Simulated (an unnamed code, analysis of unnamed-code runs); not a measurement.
**Reproducing a measured hyperfine coupling: H centre (neutral interstitial F) in CaF2**

How near does this set-up come to the measured hyperfine coupling? Subject: H centre (neutral interstitial F) in CaF2. Set-up: PBE0 with 0.1 exact exchange, 24-site cell, PBE lattice, 420 eV, k: the zone centre alone, relaxed with the hybrid. The model is a cell of 24 host atoms with 1 F put in. The isotropic coupling follows from the spin density at the nucleus, the nuclear g-factor and the total spin. Exact exchange opens the gap, stiffens bonds and lessens the self-interaction error, at many times the cost.

Measured beforehand: 19F on the interstitial side, contact part, printed as 230 G: 644.6 MHz, by EPR (spin resonance) (quoted in “Geometry and charge distribution of H centres in the fluorite structure”, 1981, S Parker, K S Song, C R A Catlow and A M Stoneham, quoting earlier work (1974)). 19F on the lattice side, contact part, printed as 221 G: 619.4 MHz, by EPR (spin resonance) (quoted in “Geometry and charge distribution of H centres in the fluorite structure”, 1981, S Parker, K S Song, C R A Catlow and A M Stoneham, quoting earlier work (1974)). The runs below try to reproduce this.

Program: the unnamed code. Level of theory: plane-wave PAW DFT, PBE0 form with 0.1 exact exchange; relaxation of all atoms of a defect supercell. Results are calculated unless marked as measured.

In doubt: the hybrid run may have settled on a false gap or state (step 2), so the values of those runs are not to be relied on.

### Step 1. The structure

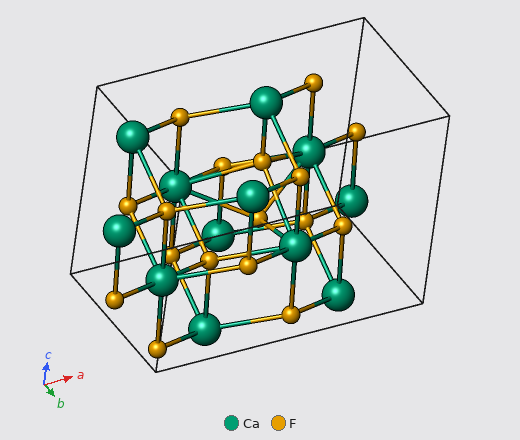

The cell as given, from a free direction (calcium teal, fluorine orange). Some periodic images of atoms are drawn too.

The cell holds 25 atoms: 8 Ca and 17 F. Its edges and angles: a = 7.793 Å, b = 7.793 Å, c = 7.793 Å, α = 60.0°, β = 60.0°, γ = 60.0°. It derives from CaF2 (space group Fm-3m). Nearest the centre at fractional (0.333, 0.502, 0.333): F25 at 0.81 Å, F3 at 1.16 Å, Ca22 at 2.25 Å, Ca10 at 2.25 Å, Ca19 at 2.25 Å, F11 at 2.38 Å, F20 at 2.38 Å, F8 at 2.38 Å.

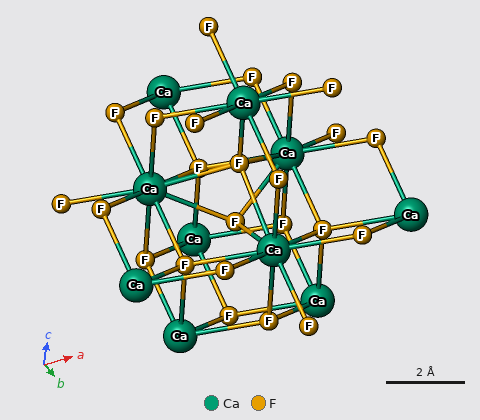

The atoms within 5 Å of the centre.

The host's primitive cell comes from a first run (plane-wave PAW DFT, PBE; relaxation of the host's cell and atoms): vectors of 3.896, 3.896 and 3.896 Å. That is 13.94 Å³ an atom, 2.7 % over the diffraction cell's volume. The supercell is built on it.

### Step 2. Relaxation, charge 0

Every later number rests on the structure around the defect, so the atoms are relaxed at the host's lattice first.

File relax/input.yaml:

```yaml
relax:
  f_tol: 0.02
  max_steps: 80
  escape_saddle: false
crystal:
  lattice:
    - [0.0, 5.51043522, 5.51043522]
    - [5.51043522, 0.0, 5.51043522]
    - [5.51043522, 5.51043522, 0.0]
  atoms:
    - { symbol: Ca, position: [0.0, 0.0, 0.0] }
    - { symbol: F, position: [0.125, 0.125, 0.125] }
    - { symbol: F, position: [0.393337934, 0.319986197, 0.393337934] }
    - { symbol: Ca, position: [0.0, 0.0, 0.5] }
    - { symbol: F, position: [0.125, 0.125, 0.625] }
    - { symbol: F, position: [0.375, 0.375, 0.875] }
    - { symbol: Ca, position: [0.0, 0.5, 0.0] }
    - { symbol: F, position: [0.125, 0.625, 0.125] }
    - { symbol: F, position: [0.375, 0.875, 0.375] }
    - { symbol: Ca, position: [0.0, 0.5, 0.5] }
    - { symbol: F, position: [0.125, 0.625, 0.625] }
    - { symbol: F, position: [0.375, 0.875, 0.875] }
    - { symbol: Ca, position: [0.5, 0.0, 0.0] }
    - { symbol: F, position: [0.625, 0.125, 0.125] }
    - { symbol: F, position: [0.875, 0.375, 0.375] }
    - { symbol: Ca, position: [0.5, 0.0, 0.5] }
    - { symbol: F, position: [0.625, 0.125, 0.625] }
    - { symbol: F, position: [0.875, 0.375, 0.875] }
    - { symbol: Ca, position: [0.5, 0.5, 0.0] }
    - { symbol: F, position: [0.625, 0.625, 0.125] }
    - { symbol: F, position: [0.875, 0.875, 0.375] }
    - { symbol: Ca, position: [0.5, 0.5, 0.5] }
    - { symbol: F, position: [0.625, 0.625, 0.625] }
    - { symbol: F, position: [0.875, 0.875, 0.875] }
    - { symbol: F, position: [0.290438, 0.628687, 0.290438] }
basis:
  ecutwfc: 420
  xc_grid: 2
hamiltonian:
  xc: { preset: pbe0, exx: 0.1 }
kpoints:
  mp_grid: { grid: [1, 1, 1] }
magnetization:
  spin_polarized: true
  initial_magnetization: 1
  spin_locking: { lock_magnetization: hard }
scf:
  occupations: { method: fermi_dirac, width: 0.01 }
  max_iter: 120
output:
  forces: true
checkpoint:
  write: "../relax.run"
  compress: false
  write_wavefunctions: true
  write_every: 100000
```

Launch:

```
$ dft run input.yaml --threads 2 --pin off --max-ram 3768MiB --backend cpu --events-out ev --progress --plain --runs-dir out
```

Numbers of over 12 decimals in the logs are rounded to 6 here.

Output:

```text
[... repeated set-up lines and file paths are left out, and long positions are rounded to six places ...]
Warning: the atoms were moved onto the symmetric positions of the space group found under crystal.symmetry.tolerance 1.0e-5 (fractional; [...]
Engine: dft, aarch64-unknown-linux-gnu
Pseudopotentials: kind: paw
Pseudopotential: Ca, paw, valence charge 10, recommended cutoff 420 eV (normal), Ca.paw
Pseudopotential: F, paw, valence charge 7, recommended cutoff 420 eV (normal), F.paw
Functional definition: unnamed
  parameter a_1 = 0.1
  exchange = (1 - a_1)*pbe_x + a_1*exact_x
  correlation = pbe_c
Crystal: 25 atoms, lattice volume = 334.648 Å³
Basis set: ecut = 420 eV, 6567 PW (Γ), exchange–correlation on 108×108×108 points (8 copies of the dense FFT grid, shifted against one another)
Bands: 125, of which v1, the nominal top of the filled ones, is band 100 counted from 1 (99 counted from 0)
Symmetry: 6 space group operations
Space group: R3m (ITA 160), of the structure as read, at distance tolerance 6.9e-5 Å
Magnetic group: BNS 160.65 (UNI 1295), of the structure as read, at distance tolerance 6.9e-5 Å
k-points: 1
Non-local potential: Ca, projectors of the file, l = 0: 3, l = 1: 2, l = 2: 2
Non-local potential: F, projectors of the file, l = 0: 2, l = 1: 2, l = 2: 1
PAW form: soft (Blöchl's): semilocal exchange-correlation on the pseudo side does not see the compensation charge
PAW frozen core: Ca, regenerated for the run's functional, and the local potential with it (the file was generated under x = pbe(κ = 0.804, μ = 0.219515), c = pbe(β = 0.066725))
PAW frozen core: F, regenerated for the run's functional, and the local potential with it (the file was generated under x = pbe(κ = 0.804, μ = 0.219515), c = pbe(β = 0.066725))
PAW one-centre angular grid: Ca, 110 points (default); XC on 64 Gauss nodes
PAW one-centre angular grid: F, 110 points (default); XC on 64 Gauss nodes
Initial density: superposition of atomic densities (chi_scale 0.1, normalization cell, long waves kept (reshape's long-wave potential 0.15 eV rms))
Starting moments: Σ|m| = 1 μB on 25 of 25 sites
Initial wavefunctions: pseudopotential atomic-orbital guess
Functional: x = pbe(κ = 0.804, μ = 0.219515), c = pbe(β = 0.066725), warm-up for x = 0.9 pbe(κ = 0.804, μ = 0.219515) + 0.1 exact, c = pbe(β = 0.066725)
iter 1 solved again at ethr=4.77e-2 eV; its pass at ethr=1.00e-1 eV (dr2=9.49e1 eV) is discarded
SCF iter   1: F=—  HF=-28348.124098 eV  |F-HF|=—  |Δ(HF+E_count)|=         —  Δρ=8.91e-2 (↑7.76e-2 ↓8.91e-2)  dr2=9.56e1  dr2_m=9.09e-1  M=1.000 μB ∫|m|=1.066 μB  β_m=0.30  ethr=4.77e-2  ⟨swp⟩=2.0  Hψ=1410  notcnv=0
preconditioner: auto → none  [insulator: Δε(μ)=0.856 eV  Ē_g=15.585 eV  σ=0.010 eV  W_gap=1.00  n_scr=88 (ndim 8)  ℏωp=27.5 eV  f_vac=0.000  D(μ)=0.00/eV (n_scr^D=0)]
SCF iter   2: F=—  HF=-28324.594928 eV  |F-HF|=—  |Δ(HF+E_count)|=    2.35e1  Δρ=3.70e-2 (↑2.87e-2 ↓3.70e-2)  dr2=1.45e1  dr2_m=1.39e-1  M=1.000 μB ∫|m|=1.043 μB  β_m=0.30  ethr=4.77e-2  ⟨swp⟩=7.0  Hψ=700  notcnv=0
spin=Collinear: Kerker preconditioning applied to the charge; magnetization (m = ρ↑ − ρ↓) channel mixes plain (no charge-response kernel on spin).
SCF iter   3: F=—  HF=-28322.985374 eV  |F-HF|=—  |Δ(HF+E_count)|=    1.61e0  Δρ=2.84e-2 (↑1.69e-2 ↓2.84e-2)  dr2=4.99e0  dr2_m=6.89e-1  M=1.000 μB ∫|m|=1.072 μB  β_m=0.37  ethr=7.29e-3  ⟨swp⟩=8.0  Hψ=590  notcnv=0  defer=3
SCF iter   4: F=—  HF=-28322.311695 eV  |F-HF|=—  |Δ(HF+E_count)|=   6.74e-1  Δρ=1.84e-2 (↑1.16e-2 ↓1.84e-2)  dr2=2.40e0  dr2_m=3.04e-1  M=1.000 μB ∫|m|=1.073 μB  β_m=0.62  ethr=2.51e-3  ⟨swp⟩=16.0  Hψ=579  notcnv=0
SCF iter   5: F=—  HF=-28321.932956 eV  |F-HF|=—  |Δ(HF+E_count)|=   3.79e-1  Δρ=1.20e-2 (↑6.07e-3 ↓1.20e-2)  dr2=1.05e0  dr2_m=5.48e-2  M=1.000 μB ∫|m|=1.076 μB  β_m=0.55  ethr=1.21e-3  ⟨swp⟩=7.0  Hψ=673  notcnv=0  defer=2
SCF iter   6: F=—  HF=-28321.830901 eV  |F-HF|=—  |Δ(HF+E_count)|=   1.02e-1  Δρ=3.14e-3 (↑2.59e-3 ↓3.14e-3)  dr2=1.86e-1  dr2_m=2.40e-3  M=1.000 μB ∫|m|=1.077 μB  β_m=0.78  ethr=5.28e-4  ⟨swp⟩=6.0  Hψ=602  notcnv=0  defer=2
SCF iter   7: F=—  HF=-28321.891727 eV  |F-HF|=—  |Δ(HF+E_count)|=   6.08e-2  Δρ=3.63e-3 (↑1.32e-3 ↓3.63e-3)  dr2=8.28e-2  dr2_m=7.71e-3  M=1.000 μB ∫|m|=1.070 μB  β_m=0.84  ethr=9.33e-5  ⟨swp⟩=7.5  Hψ=698  notcnv=0  defer=1
SCF iter   8: F=—  HF=-28321.911544 eV  |F-HF|=—  |Δ(HF+E_count)|=   1.98e-2  Δρ=1.88e-3 (↑1.03e-3 ↓1.88e-3)  dr2=2.41e-2  dr2_m=1.13e-3  M=1.000 μB ∫|m|=1.073 μB  β_m=0.73  ethr=4.16e-5  ⟨swp⟩=7.0  Hψ=651  notcnv=0  defer=2
SCF iter   9: F=—  HF=-28321.914523 eV  |F-HF|=—  |Δ(HF+E_count)|=   2.98e-3  Δρ=9.03e-4 (↑3.31e-4 ↓9.03e-4)  dr2=3.92e-3  dr2_m=5.96e-4  M=1.000 μB ∫|m|=1.072 μB  β_m=0.86  ethr=1.21e-5  ⟨swp⟩=7.0  Hψ=692  notcnv=0  defer=2
SCF iter  10: F=—  HF=-28321.916557 eV  |F-HF|=—  |Δ(HF+E_count)|=   2.03e-3  Δρ=3.59e-4 (↑2.35e-4 ↓3.59e-4)  dr2=1.06e-3  dr2_m=4.73e-5  M=1.000 μB ∫|m|=1.072 μB  β_m=0.86  ethr=1.97e-6  ⟨swp⟩=7.0  Hψ=713  notcnv=0  defer=2
SCF iter  11: F=—  HF=-28321.916571 eV  |F-HF|=—  |Δ(HF+E_count)|=   1.44e-5  Δρ=1.83e-4 (↑1.53e-4 ↓1.83e-4)  dr2=4.87e-4  dr2_m=3.44e-6  M=1.000 μB ∫|m|=1.072 μB  β_m=0.77  ethr=5.32e-7  ⟨swp⟩=4.0  Hψ=581  notcnv=0  defer=2
SCF iter  12: F=—  HF=-28321.916479 eV  |F-HF|=—  |Δ(HF+E_count)|=   9.18e-5  Δρ=9.67e-5 (↑5.08e-5 ↓9.67e-5)  dr2=1.39e-4  dr2_m=5.31e-6  M=1.000 μB ∫|m|=1.072 μB  β_m=0.89  ethr=2.45e-7  ⟨swp⟩=4.0  Hψ=554  notcnv=0  defer=2
SCF iter  13: F=—  HF=-28321.916481 eV  |F-HF|=—  |Δ(HF+E_count)|=   1.46e-6  Δρ=6.04e-5 (↑3.43e-5 ↓6.04e-5)  dr2=2.91e-5  dr2_m=1.62e-6  M=1.000 μB ∫|m|=1.072 μB  β_m=0.88  ethr=6.99e-8  ⟨swp⟩=6.5  Hψ=592  notcnv=0  defer=2
SCF iter  14: F=—  HF=-28321.916482 eV  |F-HF|=—  |Δ(HF+E_count)|=   9.63e-7  Δρ=2.28e-5 (↑1.99e-5 ↓2.28e-5)  dr2=6.87e-6  dr2_m=1.56e-7  M=1.000 μB ∫|m|=1.072 μB  β_m=0.89  ethr=1.46e-8  ⟨swp⟩=4.5  Hψ=557  notcnv=0
SCF iter  15: F=—  HF=-28321.916485 eV  |F-HF|=—  |Δ(HF+E_count)|=   3.07e-6  Δρ=1.47e-5 (↑1.29e-5 ↓1.47e-5)  dr2=2.96e-6  dr2_m=2.46e-8  M=1.000 μB ∫|m|=1.072 μB  β_m=0.86  ethr=3.45e-9  ⟨swp⟩=4.0  Hψ=566  notcnv=0
SCF iter  16: F=—  HF=-28321.916486 eV  |F-HF|=—  |Δ(HF+E_count)|=   6.49e-7  Δρ=9.14e-6 (↑6.02e-6 ↓9.14e-6)  dr2=8.85e-7  dr2_m=2.38e-8  M=1.000 μB ∫|m|=1.072 μB  β_m=0.82  ethr=1.49e-9  ⟨swp⟩=4.0  Hψ=543  notcnv=0
SCF iter  17: F=—  HF=-28321.916485 eV  |F-HF|=—  |Δ(HF+E_count)|=   7.58e-8  Δρ=5.36e-6 (↑2.82e-6 ↓5.36e-6)  dr2=2.99e-7  dr2_m=1.06e-8  M=1.000 μB ∫|m|=1.072 μB  β_m=0.83  ethr=4.45e-10  ⟨swp⟩=4.0  Hψ=561  notcnv=0
[...]
SCF iter   4: F=—  HF=-28325.655264 eV  |F-HF|=—  |Δ(HF+E_count)|=   8.23e-5  Δρ=6.27e-5 (↑4.97e-5 ↓6.27e-5)  dr2=1.57e-5  dr2_m=1.66e-6  M=1.000 μB ∫|m|=1.094 μB  β_m=0.51  ethr=7.47e-9  ⟨swp⟩=3.0  Hψ=1019  notcnv=0
SCF iter   5: F=—  HF=-28325.655263 eV  |F-HF|=—  |Δ(HF+E_count)|=   1.49e-6  Δρ=4.42e-5 (↑2.29e-5 ↓4.42e-5)  dr2=6.28e-6  dr2_m=1.18e-6  M=1.000 μB ∫|m|=1.094 μB  β_m=0.51  ethr=7.47e-9  ⟨swp⟩=4.0  Hψ=520  notcnv=0
SCF iter   6: F=—  HF=-28325.655262 eV  |F-HF|=—  |Δ(HF+E_count)|=   2.57e-7  Δρ=1.85e-5 (↑1.23e-5 ↓1.85e-5)  dr2=1.30e-6  dr2_m=1.94e-7  M=1.000 μB ∫|m|=1.094 μB  β_m=0.48  ethr=3.00e-9  ⟨swp⟩=4.0  Hψ=497  notcnv=0
SCF iter   7: F=-28325.655262 eV  HF=-28325.655262 eV  |F-HF|=9.63e-8  |Δ(HF+E_count)|=   7.39e-8  Δρ=6.00e-6 (↑4.16e-6 ↓6.00e-6)  dr2=1.59e-7  dr2_m=2.45e-8  M=1.000 μB ∫|m|=1.094 μB  ethr=6.35e-10  ⟨swp⟩=3.0  Hψ=496  notcnv=0
SCF 17 stopped early in 7 iterations: F = -28325.655262 eV  dr2 = 1.59e-7
  Residual-converged pass: ⟨swp⟩=3.0  Hψ=515  notcnv=0  max |occ|·‖R‖ = 6.1e-6 eV (tolerance 6.7e-6 eV)  dr2=1.56e-7  dr2_m=2.48e-8  dr2_onsite=1.01e-8  max |Δocc| = 0.0e0
hybrid outer 1: dexx = +1.907e-2 eV, tail = 4.49e-6 eV
SCF iter   1: F=—  HF=-28325.655069 eV  |F-HF|=—  |Δ(HF+E_count)|=         —  Δρ=5.88e-6 (↑5.50e-6 ↓5.88e-6)  dr2=3.96e-7  dr2_m=5.97e-9  M=1.000 μB ∫|m|=1.094 μB  β_m=0.30  ethr=1.13e-8  ⟨swp⟩=9.0  Hψ=802  notcnv=0
SCF iter   2: F=—  HF=-28325.655069 eV  |F-HF|=—  |Δ(HF+E_count)|=   2.95e-8  Δρ=4.20e-6 (↑4.13e-6 ↓4.20e-6)  dr2=1.63e-7  dr2_m=1.22e-9  M=1.000 μB ∫|m|=1.094 μB  β_m=0.49  ethr=1.97e-10  ⟨swp⟩=2.5  Hψ=451  notcnv=0
SCF iter   3: F=—  HF=-28325.655069 eV  |F-HF|=—  |Δ(HF+E_count)|=   3.48e-8  Δρ=2.90e-6 (↑1.90e-6 ↓2.90e-6)  dr2=4.73e-8  dr2_m=1.62e-9  M=1.000 μB ∫|m|=1.094 μB  β_m=0.43  ethr=8.10e-11  ⟨swp⟩=3.0  Hψ=560  notcnv=0
SCF iter   4: F=-28325.655069 eV  HF=-28325.655069 eV  |F-HF|=1.28e-9  |Δ(HF+E_count)|=   9.59e-9  Δρ=6.93e-7 (↑6.46e-7 ↓6.93e-7)  dr2=2.42e-9  dr2_m=1.02e-10  M=1.000 μB ∫|m|=1.094 μB  ethr=2.22e-11  ⟨swp⟩=3.5  Hψ=482  notcnv=0
SCF 18 converged in 4 iterations: F = -28325.655069 eV  dr2 = 2.42e-9
  Residual-converged pass: ⟨swp⟩=3.0  Hψ=512  notcnv=0  max |occ|·‖R‖ = 9.0e-7 eV (tolerance 1.0e-6 eV)  dr2=2.71e-9  dr2_m=1.02e-10  dr2_onsite=1.33e-10  max |Δocc| = 0.0e0
hybrid outer 2: dexx = +6.772e-8 eV, tail = 5.43e-9 eV, Δε = 1.77e-4 eV (about 6.16e-6 eV left of the loop's levels), ΔF = 9.94e-3 eV/Å (tail 8.71e-4)
this state was not tested for a lower state beside it, because the functional holds exact exchange (a hybrid, or Hartree-Fock), whose exchange loop this test does not read (fock_operator); [...]
relax step   8: F+E_penalty+E_count = -28325.65506932 eV  Δ(F+E_penalty+E_count) = -2.205e-4 eV  max|allowed force component| = 1.041e-2 eV/Å  Δτ_max = 0.0124 Å  (11 SCF iters, accepted)
hybrid SCF converged: 2 outer / 11 inner (+0 warm-up), last move |dexx| = 6.77e-8 eV, tail = 5.43e-9 eV
Magnetization: 1.0000 μB (100.0000 up, 99.0000 down)
Absolute magnetization: 1.0971 μB (∫|ρ↑−ρ↓|, with the PAW one-centre terms)
Spin contamination: 0.0033 ħ² per cell (⟨S²⟩ above its minimum at these occupations)
Per-site moments (μB) at R_I (Å): [(-0.000182346, 0.958264), (0.020693, 0.961805), (0.333470, 0.806284), [... 22 left out ...]
Free energy (F): -28325.655069 eV
Harris-Foulkes:  -28325.655069 eV  (|F-HF|=1.28e-9)
Internal energy: -28325.655069 eV  (E = F + TS)
E sigma→0 (E₀):  -28325.655069 eV
Fermi energy:    3.485765 (↑ 6.747160, ↓ 3.484322) eV
--- Per-component energies (eV) ---
  E_band       = -1741.013600
  E_kinetic    = 5763.639020
  E_local      = -14839.070563  (includes V_loc(G=0)·N_el)
  E_nonlocal   = 1745.581483
  E_hartree    = 5288.297502
  E_xc         = -2243.973981
  E_vxc        = -2841.766691  (∫ρ·V_xc dr)
  E_exx        = -306.636434  (= α·E_x^exact, valence–valence)
  E_paw        = -10200.684990  (= ΣΔE_a)
  E_vpaw       = -1532.753793  (= ΣTr[D̂ρ^β])
  E_aug_tail   = 0.034807  (compensation charges beyond the density's cutoff)
  E_ewald      = -13532.175160
  E_core_change = -0.666754  (= ΣΔE_core)
  E_smearing   = -0.000000  (= −TS)
  E_closure    = 0.000001  (closes the sum)
  Σ components = -28325.655069   (vs F -28325.655069, Δ=7.28e-12)
--- Forces (eV/Å), atoms counted from 1 ---
  atom   1  Ca    -0.00581524    -0.00114176    -0.00581524
  atom   2  F     -0.00093323     0.00093323    -0.00093323
  atom   3  F     -0.00557397     0.00557397    -0.00557397
  atom   4  Ca     0.00114176     0.00581524    -0.00581524
  atom   5  F     -0.00328380     0.00328380    -0.00149595
  atom   6  F      0.00200983    -0.00200983     0.00148040
  atom   7  Ca     0.01040512    -0.01040512     0.01040512
  atom   8  F      0.00479153    -0.00590047     0.00479153
  atom   9  F     -0.00214279    -0.00069358    -0.00214279
  atom  10  Ca    -0.00039003     0.00039003    -0.00446108
  atom  11  F      0.00590047    -0.00479153     0.00479153
  atom  12  F      0.00069358     0.00214279    -0.00214279
  atom  13  Ca    -0.00581524     0.00581524     0.00114176
  atom  14  F     -0.00149595     0.00328380    -0.00328380
  atom  15  F      0.00148040    -0.00200983     0.00200983
  atom  16  Ca    -0.00161256     0.00161256    -0.00161256
  atom  17  F     -0.00328380     0.00149595    -0.00328380
  atom  18  F      0.00200983    -0.00148040     0.00200983
  atom  19  Ca    -0.00446108     0.00039003    -0.00039003
  atom  20  F      0.00479153    -0.00479153     0.00590047
  atom  21  F     -0.00214279     0.00214279     0.00069358
  atom  22  Ca    -0.00039003     0.00446108    -0.00039003
  atom  23  F     -0.00083355     0.00083355    -0.00083355
  atom  24  F      0.00066846    -0.00066846     0.00066846
  atom  25  F      0.00406679    -0.00406679     0.00406679
  max |Σ_I F_I| component: 2.15e-4 eV/Å
--- Band table (eV) ---
  k-point 0 ↑: bands = ["-34.5738", "-34.5566", "-34.5566", "-34.4897", [... 105 left out ...] "13.1684", "13.2114", "13.2114", "13.2746"]
  k-point 0 ↓: bands = ["-34.5751", "-34.5582", "-34.5582", "-34.4900", [... 105 left out ...] "13.1822", "13.2115", "13.2115", "13.2960"]
  guard bands above this table: 12 of the run's 125 bands. The solve was not asked for them (output.publish_guard_bands: true or output.eigenvalues: true publishes all)
--- Relaxed structure (8 steps of the walk, 8 accepted, 0 SCFs on fresh bases) ---
  F+E_penalty+E_count = -28325.65506932 eV   max|allowed force component| = 1.041e-2 eV/Å
  atoms:
    - { symbol: Ca, position: [0.001588, -0.007861, 0.001588] }
    - { symbol: F, position: [0.128122, 0.115635, 0.128122] }
    - { symbol: F, position: [0.373836, 0.378492, 0.373836] }
    - { symbol: Ca, position: [0.001588, -0.007861, 0.504684] }
    - { symbol: F, position: [0.135665, 0.126605, 0.618865] }
    - { symbol: F, position: [0.387996, 0.363208, 0.874398] }
    - { symbol: Ca, position: [0.005974, 0.482079, 0.005974] }
    - { symbol: F, position: [0.115906, 0.614964, 0.115906] }
    - { symbol: F, position: [0.380061, 0.871883, 0.380061] }
    - { symbol: Ca, position: [-0.005798, 0.501175, 0.502311] }
    - { symbol: F, position: [0.115906, 0.614964, 0.653224] }
    - { symbol: F, position: [0.380061, 0.871883, 0.867996] }
    - { symbol: Ca, position: [0.504684, -0.007861, 0.001588] }
    - { symbol: F, position: [0.618865, 0.126605, 0.135665] }
    - { symbol: F, position: [0.874398, 0.363208, 0.387996] }
    - { symbol: Ca, position: [0.503993, -0.011980, 0.503993] }
    - { symbol: F, position: [0.618865, 0.126605, 0.618865] }
    - { symbol: F, position: [0.874398, 0.363208, 0.874398] }
    - { symbol: Ca, position: [0.502311, 0.501175, -0.005798] }
    - { symbol: F, position: [0.653224, 0.614964, 0.115906] }
    - { symbol: F, position: [0.867996, 0.871883, 0.380061] }
    - { symbol: Ca, position: [0.502311, 0.501175, 0.502311] }
    - { symbol: F, position: [0.626371, 0.620886, 0.626371] }
    - { symbol: F, position: [0.869015, 0.892954, 0.869015] }
    - { symbol: F, position: [0.271439, 0.685683, 0.271439] }
```

Elapsed: 5 min, on 2 threads of Arm Neoverse V1, shared host; peak memory 0.83 GiB.

[end of part 1 of 2]

[Logs are printed without paths, hosts, clocks, repeated set-up lines and the standing remarks that a program may print on its own settings, such as how far it seeks lower states.]

[Hosts, paths, dates, database ids (printed as entryN), source tags and the programs' standing remarks are cut or masked in the printed files.]

[For some hosts the program warned that the k-mesh of the response run may be too coarse for force constants and the static dielectric constant; such warnings are not shown here.]
